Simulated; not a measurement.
# RuF3: which magnetic order is lowest, part 2 of 3

Does RuF3 prefer parallel or opposed moments?

Plane-wave spin-polarised DFT; first run at PBEsol with U = 2 eV on Ru d; each input names its own settings.

So far, largest site moment (μB): step 2 (order 1, typed as ferro ++) 0.624.

### 3. Order 2, typed as antiferro +−

Level of this step: PBEsol with U = 2 eV on Ru d; plane-wave spin-polarised DFT, collinear, default PAW files, self-consistent single point.

Opposed moments come next; the k mesh has the same density, so that energies compare.

To compare like with like, the orbital state of the lowest run so far is carried over.

Contents of input.yaml:

```yaml
crystal:
  lattice:
    - [4.9119991461, 0.0, 0.0]
    - [-2.4499818195, 4.3346770689, 0.0]
    - [-2.4525490533, -1.4161098083, 4.5819975336]
  atoms:
    - { symbol: Ru, position: [0.0, 0.5, 0.5], spin: 2.0 }
    - { symbol: Ru, position: [0.0, 0.0, 0.0], spin: -2.0 }
    - { symbol: F, position: [0.50287541, 0.91160222, 0.75113248] }
    - { symbol: F, position: [0.84037814, 0.58719313, 0.75009728] }
    - { symbol: F, position: [0.84569284, 0.75173705, 0.25125504] }
    - { symbol: F, position: [0.15962186, 0.41280687, 0.24990272] }
    - { symbol: F, position: [0.49712459, 0.08839778, 0.24886752] }
    - { symbol: F, position: [0.15430716, 0.24826295, 0.74874496] }
magnetization:
  spin_polarized: true
kpoints:
  mp_grid: { grid: [8, 8, 6] }
hamiltonian:
  xc: pbesol
  hubbard:
    occupation_matrices:
      a0_more:
        matrix:
          - [0.9903, -0.0102, -0.0048, -0.0069, 0.0059]
          - [-0.0102, 0.5609, -0.0124, -0.3148, 0.0666]
          - [-0.0048, -0.0124, 0.5376, 0.0688, 0.3133]
          - [-0.0069, -0.3148, 0.0688, 0.7313, -0.004]
          - [0.0059, 0.0666, 0.3133, -0.004, 0.7491]
      a0_less:
        matrix:
          - [0.3207, -0.1174, -0.1059, 0.1152, -0.1771]
          - [-0.1174, 0.5323, -0.0198, -0.3033, 0.0206]
          - [-0.1059, -0.0198, 0.5147, 0.0707, 0.2962]
          - [0.1152, -0.3033, 0.0707, 0.6914, 0.0379]
          - [-0.1771, 0.0206, 0.2962, 0.0379, 0.6603]
      a1_more:
        matrix:
          - [0.9903, 0.0075, -0.0096, -0.0042, -0.009]
          - [0.0075, 0.5625, 0.0081, 0.3153, 0.0665]
          - [-0.0096, 0.0081, 0.5355, 0.0658, -0.3132]
          - [-0.0042, 0.3153, 0.0658, 0.7313, -0.0008]
          - [-0.009, 0.0665, -0.3132, -0.0008, 0.7496]
      a1_less:
        matrix:
          - [0.3236, 0.1165, -0.111, 0.1111, 0.1802]
          - [0.1165, 0.5327, 0.0161, 0.3046, 0.0186]
          - [-0.111, 0.0161, 0.5127, 0.0672, -0.2944]
          - [0.1111, 0.3046, 0.0672, 0.694, -0.0414]
          - [0.1802, 0.0186, -0.2944, -0.0414, 0.6567]
    sites:
      - { site: 0, l: d, u_eff: 2.0, starting_ns: [{ spin: up, occupation_matrix: a0_more }, { spin: down, occupation_matrix: a0_less }] }
      - { site: 1, l: d, u_eff: 2.0, starting_ns: [{ spin: up, occupation_matrix: a1_less }, { spin: down, occupation_matrix: a1_more }] }
    projectors: ortho-atomic
scf:
  occupations: { method: fermi_dirac, width: 0.1 }
  lower_state_search: "off"
checkpoint:
  write: ground.run
  compress: false
  write_wavefunctions: false
  write_every: 100000
```

Launch:

```bash
> dft run input.yaml --threads 4 --pin off --max-ram 8192MiB --backend cpu --events-out ev --progress --plain --runs-dir out
```

Numbers of over 12 decimals in the logs are rounded to 6 here.

The log of the run:

```text
[...]
Crystal: 8 atoms, lattice volume = 97.560 Å³
Basis set: ecut = 420 eV, 1887 PW (Γ)
Bands: 47, of which v1, the nominal top of the filled ones, is band 37 counted from 1 (36 counted from 0)
Symmetry: 2 space group operations
[...]
k-points: 196 of 384
[...]
Starting moments: Σ|m| = 4 μB on 2 of 8 sites
Starting magnetic order: compensated ferrimagnet; no operation exchanges its spin sublattices
[...]
SCF iter   1: F=—  HF=-16431.472584 eV  |F-HF|=—  |Δ(HF+E_count)|=         —  Δρ=9.48e-2 (↑9.48e-2 ↓9.48e-2)  dr2=1.91e1  dr2_m=1.99e0  M=-0.001 μB ∫|m|=2.137 μB  β_m=0.30  ethr=3.10e-3  ⟨swp⟩=5.9  Hψ=68947  notcnv=0  defer=247
[...]
SCF iter  21: F=-16428.614960 eV  HF=-16428.614960 eV  |F-HF|=2.80e-9  |Δ(HF+E_count)|=   3.77e-9  Δρ=2.18e-6 (↑1.64e-6 ↓2.18e-6)  dr2=3.12e-9  dr2_m=1.93e-9  M=-0.000 μB ∫|m|=1.933 μB  ethr=1.10e-10  ⟨swp⟩=1.0  Hψ=48915  notcnv=0
SCF 1 converged in 21 iterations: F = -16428.614960 eV  dr2 = 3.12e-9
[...]
SCF converged after 21 iterations
Magnetization: -0.0001 μB (37.0000 up, 37.0000 down)
Absolute magnetization: 1.9330 μB (∫|ρ↑−ρ↓|, with the PAW one-centre terms)
[...]
Per-site moments (μB) at R_I (Å): [(0.609320, 0.815590), (-0.609220, 0.815592), (-0.019182, 0.815592), (0.019730, 0.815590), (-0.000777761, 0.821123), (0.019730, 0.815590), (-0.019182, 0.815592), (-0.000777761, 0.821123)]
Free energy (F): -16428.614960 eV
[...]
Internal energy: -16428.610673 eV  (E = F + TS)
E sigma→0 (E₀):  -16428.612817 eV
Entropy (-TS):   -0.004287 eV (-0.536 meV/atom)
Fermi energy:    7.718664 eV
[...]
--- Specified on-site occupations, and those of the state reported ---
  electrons in the specified blocks: 12.5775 specified, 12.5770 found
  site 0 (l=d) ↓: largest change of an orbital's occupation 0.1441; electrons 2.7194 specified, 2.7238 found; spectral distance 0.0185
  site 1 (l=d) ↑: largest change of an orbital's occupation 0.1422; electrons 2.7197 specified, 2.7239 found; spectral distance 0.0187
[...]
Occupation matrices written to <dir>
```

Elapsed: 55 s, on 4 threads of Arm Neoverse V1, shared host; peak memory 1.5 GiB; 3.5 min of CPU time.

Site moment by atom:

| atom | site moment (μB) |
| --- | --- |
| Ru1 | 0.609 |
| Ru2 | -0.609 |
| F3 | -0.019 |
| F4 | 0.020 |
| F5 | -0.001 |
| F6 | 0.020 |
| F7 | -0.019 |
| F8 | -0.001 |

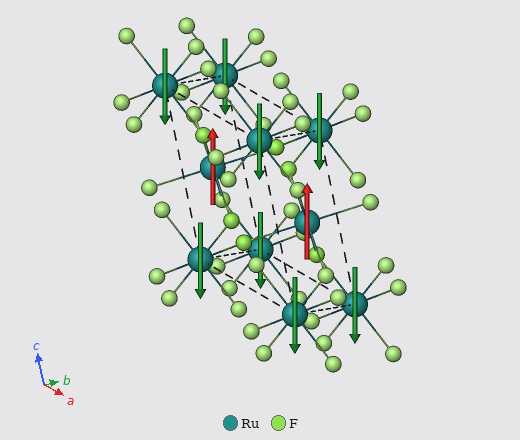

Site moment as arrows, the longest 0.609 μB. Up and down stand for the sign. Arrows give size and sign along the axis of quantisation, drawn up and down the page. The two directions have two colours. Some periodic images of atoms are drawn too.

The run ends antiferromagnetic, with moments up to 0.609 μB, 2.77 meV an atom below the first run in free energy.

### 4. Run 3 (antiferro q=(1/2,0,1/2) +−+−)

Wavevectors q are in fractions of the reciprocal vectors of the first cell as typed.

To compare like with like, the orbital state of the lowest run so far is carried over.

The cell is doubled to 16 atoms to hold this order.

Contents of input.yaml:

```yaml
crystal:
  lattice:
    - [9.8239982922, 0.0, 0.0]
    - [-2.4499818195, 4.3346770689, 0.0]
    - [2.4594500928, -1.4161098083, 4.5819975336]
  atoms:
    - { symbol: Ru, position: [0.75, 0.5, 0.5], spin: 2.0 }
    - { symbol: Ru, position: [0.25, 0.5, 0.5], spin: -2.0 }
    - { symbol: Ru, position: [0.0, 0.0, 0.0], spin: 2.0 }
    - { symbol: Ru, position: [0.5, 0.0, 0.0], spin: -2.0 }
    - { symbol: F, position: [0.875871465, 0.91160222, 0.75113248] }
    - { symbol: F, position: [0.375871465, 0.91160222, 0.75113248] }
    - { symbol: F, position: [0.04514043, 0.58719313, 0.75009728] }
    - { symbol: F, position: [0.54514043, 0.58719313, 0.75009728] }
    - { symbol: F, position: [0.2972189, 0.75173705, 0.25125504] }
    - { symbol: F, position: [0.7972189, 0.75173705, 0.25125504] }
    - { symbol: F, position: [0.95485957, 0.41280687, 0.24990272] }
    - { symbol: F, position: [0.45485957, 0.41280687, 0.24990272] }
    - { symbol: F, position: [0.124128535, 0.08839778, 0.24886752] }
    - { symbol: F, position: [0.624128535, 0.08839778, 0.24886752] }
    - { symbol: F, position: [0.7027811, 0.24826295, 0.74874496] }
    - { symbol: F, position: [0.2027811, 0.24826295, 0.74874496] }
magnetization:
  spin_polarized: true
kpoints:
  mp_grid: { grid: [4, 7, 6] }
hamiltonian:
  xc: pbesol
  hubbard:
    occupation_matrices:
      a0_more:
        matrix:
          - [0.9849, -0.0046, -0.0058, -0.0042, 0.008]
          - [-0.0046, 0.5572, -0.0026, -0.3143, 0.05]
          - [-0.0058, -0.0026, 0.541, 0.0504, 0.3125]
          - [-0.0042, -0.3143, 0.0504, 0.7369, 0.0]
          - [0.008, 0.05, 0.3125, 0.0, 0.7448]
      a0_less:
        matrix:
          - [0.2316, -0.0778, -0.0537, 0.0762, -0.0973]
          - [-0.0778, 0.5598, -0.0147, -0.3207, 0.0636]
          - [-0.0537, -0.0147, 0.5399, 0.0796, 0.3204]
          - [0.0762, -0.3207, 0.0796, 0.6906, 0.0095]
          - [-0.0973, 0.0636, 0.3204, 0.0095, 0.702]
      a1_more:
        matrix:
          - [0.9847, 0.0021, -0.0105, -0.0018, -0.011]
          - [0.0021, 0.559, -0.0015, 0.315, 0.05]
          - [-0.0105, -0.0015, 0.5387, 0.0475, -0.312]
          - [-0.0018, 0.315, 0.0475, 0.7363, -0.0047]
          - [-0.011, 0.05, -0.312, -0.0047, 0.7457]
      a1_less:
        matrix:
          - [0.2343, 0.0805, -0.0574, 0.0767, 0.1014]
          - [0.0805, 0.5606, 0.0107, 0.3208, 0.0618]
          - [-0.0574, 0.0107, 0.5376, 0.0766, -0.3199]
          - [0.0767, 0.3208, 0.0766, 0.6908, -0.0149]
          - [0.1014, 0.0618, -0.3199, -0.0149, 0.7006]
    sites:
      - { site: 0, l: d, u_eff: 2.0, starting_ns: [{ spin: up, occupation_matrix: a0_more }, { spin: down, occupation_matrix: a0_less }] }
      - { site: 1, l: d, u_eff: 2.0, starting_ns: [{ spin: up, occupation_matrix: a0_less }, { spin: down, occupation_matrix: a0_more }] }
      - { site: 2, l: d, u_eff: 2.0, starting_ns: [{ spin: up, occupation_matrix: a1_more }, { spin: down, occupation_matrix: a1_less }] }
      - { site: 3, l: d, u_eff: 2.0, starting_ns: [{ spin: up, occupation_matrix: a1_less }, { spin: down, occupation_matrix: a1_more }] }
    projectors: ortho-atomic
scf:
  occupations: { method: fermi_dirac, width: 0.1 }
  lower_state_search: "off"
checkpoint:
  write: ground.run
  compress: false
  write_wavefunctions: false
  write_every: 100000
```

The log of the run:

```text
[...]
Crystal: 16 atoms, lattice volume = 195.119 Å³
Basis set: ecut = 420 eV, 3789 PW (Γ)
Bands: 94, of which v1, the nominal top of the filled ones, is band 74 counted from 1 (73 counted from 0)
Symmetry: 1 space group operations
[...]
k-points: 86 of 168 (time reversal used)
[...]
Starting moments: Σ|m| = 8 μB on 4 of 16 sites
[...]
Free energy (F): -32857.200534 eV
[...]
Internal energy: -32857.187775 eV  (E = F + TS)
E sigma→0 (E₀):  -32857.194154 eV
Entropy (-TS):   -0.012759 eV (-0.797 meV/atom)
Fermi energy:    7.666900 eV
[...]
--- Specified on-site occupations, and those of the state reported ---
  electrons in the specified blocks: 25.1540 specified, 25.1523 found
[...]
Occupation matrices written to <dir>
[key lines of the parts left out:]
SCF converged after 19 iterations
Magnetization: 0.0000 μB (74.0000 up, 74.0000 down)
```

Wall time 97 s (4 threads); peak memory 2.3 GiB.

Site moment by atom:

| atom | site moment (μB) |
| --- | --- |
| Ru1 | 0.613 |
| Ru2 | -0.613 |
| Ru3 | 0.612 |
| Ru4 | -0.612 |
| F5 | 0.037 |
| F6 | -0.037 |
| F7 | -0.024 |
| F8 | 0.024 |
| F9 | -0.040 |
| F10 | 0.040 |
| F11 | 0.037 |
| F12 | -0.037 |
| F13 | 0.024 |
| F14 | -0.024 |
| F15 | -0.001 |
| F16 | 0.001 |

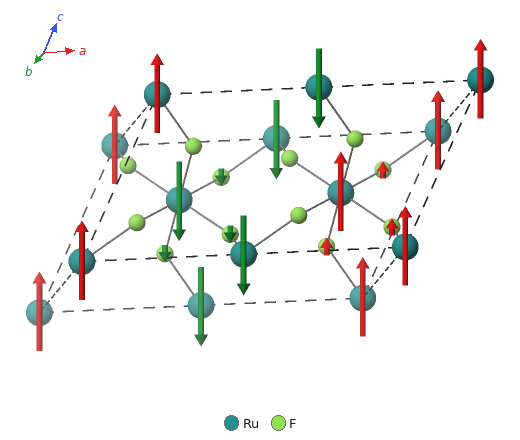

Site moment as arrows, the longest 0.613 μB. Up and down stand for the sign. Arrows give size and sign along the axis of quantisation, drawn up and down the page. Each arrow also spans its atom, so small moments look longer than they are. The two directions have two colours. Bonds to atoms that aren't drawn are left out. Some periodic images of atoms are drawn too.

The run ends antiferromagnetic, with moments up to 0.613 μB, 0.932 meV an atom below the first run in free energy.

### 5. Run 4 (antiferro q=(0,1/2,0) +−+−)

A self-consistent run from these starting moments shows which magnetic state they lead to.

To compare like with like, the orbital state of the lowest run so far is carried over.

This order needs a doubled cell of 16 atoms.

This run holds the same structure in another cell (a 9.824 → 4.912 Å, b 4.979 → 9.958 Å, α 117.0 → 90.3°, β 62.8 → 117.1°).

input.yaml, the sections that differ from step 4:

```yaml
crystal:
  lattice:
    - [4.9119991461, 0.0, 0.0]
    - [-4.899963639, 8.6693541378, 0.0]
    - [-2.4525490533, -1.4161098083, 4.5819975336]
  atoms:
    - { symbol: Ru, position: [0.0, 0.25, 0.5], spin: 2.0 }
    - { symbol: Ru, position: [0.0, 0.75, 0.5], spin: -2.0 }
    - { symbol: Ru, position: [0.0, 0.0, 0.0], spin: 2.0 }
    - { symbol: Ru, position: [0.0, 0.5, 0.0], spin: -2.0 }
    - { symbol: F, position: [0.50287541, 0.45580111, 0.75113248] }
    - { symbol: F, position: [0.50287541, 0.95580111, 0.75113248] }
    - { symbol: F, position: [0.84037814, 0.293596565, 0.75009728] }
    - { symbol: F, position: [0.84037814, 0.793596565, 0.75009728] }
    - { symbol: F, position: [0.84569284, 0.375868525, 0.25125504] }
    - { symbol: F, position: [0.84569284, 0.875868525, 0.25125504] }
    - { symbol: F, position: [0.15962186, 0.206403435, 0.24990272] }
    - { symbol: F, position: [0.15962186, 0.706403435, 0.24990272] }
    - { symbol: F, position: [0.49712459, 0.04419889, 0.24886752] }
    - { symbol: F, position: [0.49712459, 0.54419889, 0.24886752] }
    - { symbol: F, position: [0.15430716, 0.124131475, 0.74874496] }
    - { symbol: F, position: [0.15430716, 0.624131475, 0.74874496] }
kpoints:
  mp_grid: { grid: [8, 4, 6] }
# magnetization, hamiltonian, scf, checkpoint: as in step 4
```

The log of the run:

```text
[...]
Crystal: 16 atoms, lattice volume = 195.119 Å³
Basis set: ecut = 420 eV, 3779 PW (Γ)
Bands: 94, of which v1, the nominal top of the filled ones, is band 74 counted from 1 (73 counted from 0)
Symmetry: 1 space group operations
[...]
k-points: 100 of 192 (time reversal used)
[...]
Starting moments: Σ|m| = 8 μB on 4 of 16 sites
[...]
Free energy (F): -32857.201630 eV
[...]
Internal energy: -32857.188997 eV  (E = F + TS)
E sigma→0 (E₀):  -32857.195313 eV
Entropy (-TS):   -0.012633 eV (-0.790 meV/atom)
Fermi energy:    7.668253 eV
[...]
--- Specified on-site occupations, and those of the state reported ---
  electrons in the specified blocks: 25.1540 specified, 25.1528 found
[...]
Occupation matrices written to <dir>
[key lines of the parts left out:]
SCF converged after 18 iterations
Magnetization: 0.0000 μB (74.0000 up, 74.0000 down)
```

It took 1.7 min on 4 threads; peak memory 2.5 GiB.

The run ends antiferromagnetic, with moments up to 0.613 μB, 1.00 meV an atom below the first run in free energy.

### 6. Run 5 (antiferro q=(0,0,1/2) +−+−)

A self-consistent run from these starting moments shows which magnetic state they lead to.

The shells start from the occupation matrices of the lowest run so far, in the hope that the orders share one orbital state.

This order needs a doubled cell of 16 atoms.

This run holds the same structure in another cell (b 9.958 → 4.979 Å, c 5.387 → 10.773 Å).

input.yaml, the sections that differ from step 5:

```yaml
crystal:
  lattice:
    - [4.9119991461, 0.0, 0.0]
    - [-2.4499818195, 4.3346770689, 0.0]
    - [-4.9050981066, -2.8322196166, 9.1639950672]
  atoms:
    - { symbol: Ru, position: [0.0, 0.5, 0.25], spin: 2.0 }
    - { symbol: Ru, position: [0.0, 0.5, 0.75], spin: -2.0 }
    - { symbol: Ru, position: [0.0, 0.0, 0.0], spin: 2.0 }
    - { symbol: Ru, position: [0.0, 0.0, 0.5], spin: -2.0 }
    - { symbol: F, position: [0.50287541, 0.91160222, 0.37556624] }
    - { symbol: F, position: [0.50287541, 0.91160222, 0.87556624] }
    - { symbol: F, position: [0.84037814, 0.58719313, 0.37504864] }
    - { symbol: F, position: [0.84037814, 0.58719313, 0.87504864] }
    - { symbol: F, position: [0.84569284, 0.75173705, 0.12562752] }
    - { symbol: F, position: [0.84569284, 0.75173705, 0.62562752] }
    - { symbol: F, position: [0.15962186, 0.41280687, 0.12495136] }
    - { symbol: F, position: [0.15962186, 0.41280687, 0.62495136] }
    - { symbol: F, position: [0.49712459, 0.08839778, 0.12443376] }
    - { symbol: F, position: [0.49712459, 0.08839778, 0.62443376] }
    - { symbol: F, position: [0.15430716, 0.24826295, 0.37437248] }
    - { symbol: F, position: [0.15430716, 0.24826295, 0.87437248] }
kpoints:
  mp_grid: { grid: [8, 8, 3] }
# magnetization, hamiltonian, scf, checkpoint: as in step 5
```

The log of the run:

```text
[...]
Crystal: 16 atoms, lattice volume = 195.119 Å³
Basis set: ecut = 420 eV, 3791 PW (Γ)
Bands: 94, of which v1, the nominal top of the filled ones, is band 74 counted from 1 (73 counted from 0)
Symmetry: 1 space group operations
[...]
k-points: 98 of 192 (time reversal used)
[...]
Starting moments: Σ|m| = 8 μB on 4 of 16 sites
[...]
Free energy (F): -32857.202063 eV
[...]
Internal energy: -32857.189639 eV  (E = F + TS)
E sigma→0 (E₀):  -32857.195851 eV
Entropy (-TS):   -0.012424 eV (-0.776 meV/atom)
Fermi energy:    7.671740 eV
[...]
--- Specified on-site occupations, and those of the state reported ---
  electrons in the specified blocks: 25.1540 specified, 25.1526 found
[...]
Occupation matrices written to <dir>
[key lines of the parts left out:]
SCF converged after 18 iterations
Magnetization: -0.0000 μB (74.0000 up, 74.0000 down)
```

It took 3.4 min on 4 threads; peak memory 2.8 GiB.

The run ends antiferromagnetic, with moments up to 0.613 μB, 1.03 meV an atom below the first run in free energy.

(Continued in part 3 of 3.)

[Logs and program files are shortened in this print: banners, set-up blocks, solver, clock and traceback lines can be left out without a mark of their own.]

[Logs are printed without paths, hosts, clocks, repeated set-up lines and the standing remarks that a program may print on its own settings, such as how far it seeks lower states.]

[Hosts, paths, dates, database ids (printed as entryN), source tags and the programs' standing remarks are cut or masked in the printed files.]

[Where a cell is said to come from a database of computed structures, the database is the Materials Project.]
